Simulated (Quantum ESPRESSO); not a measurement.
# YNiC₂: near-edge structure at the C K edge

YNiC₂, orthorhombic, space group Amm2 (No. 38); a = 3.611 Å, b = 4.486 Å and c = 5.982 Å. The nearest neighbour of the absorbing C atom is C at 1.37 Å. Quantum ESPRESSO's XSpectra gave the spectrum, with LDA and dipole transitions into the empty bands. One of the 16 atoms of the repeated cell carries a core hole, and the excited electron sits in the lowest empty state. Each line is drawn as a Lorentzian of 0.4 eV half width that widens to 1.75 eV at 25 eV.

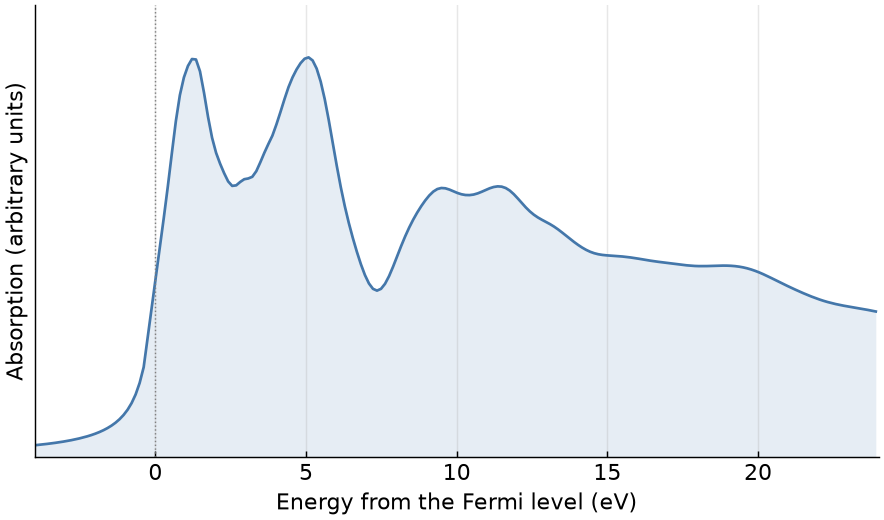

## Exercises

1. Which states does this edge probe?

## Answers

1. A K edge shows transitions from the 1s level into empty p states on the absorbing atom.

Only 5.8 Å part a hole from its images, so a larger cell could change the shape somewhat. Part of the fall towards the end of the range may be lost weight, since the method's partial waves grow incomplete there. The run started from a magnetic order, but its moments vanished. The cell comes from a calculation, not from diffraction.

What the underlying runs cost (YNiC2, cutoff 43 Ry), all on 4 MPI ranks of Arm Neoverse V1, shared host:

| program | run | level | atoms | k-mesh | core hole | wall time |
| --- | --- | --- | --- | --- | --- | --- |
| Quantum ESPRESSO's pw.x | SCF | LDA, spin-polarised | 4 | 7×8×8 | – | 41 s |
| Quantum ESPRESSO's pw.x | SCF | LDA, spin-polarised | 16 | 5×5×4 | XCH | 5 min |
| Quantum ESPRESSO's xspectra.x | absorption spectrum | LDA | 16 | 5×5×5 | XCH | 13 min |

Each time is that of one step. Some steps read the files of earlier runs, which need not all be listed here.

[This study's Quantum ESPRESSO runs used version 7.5.]
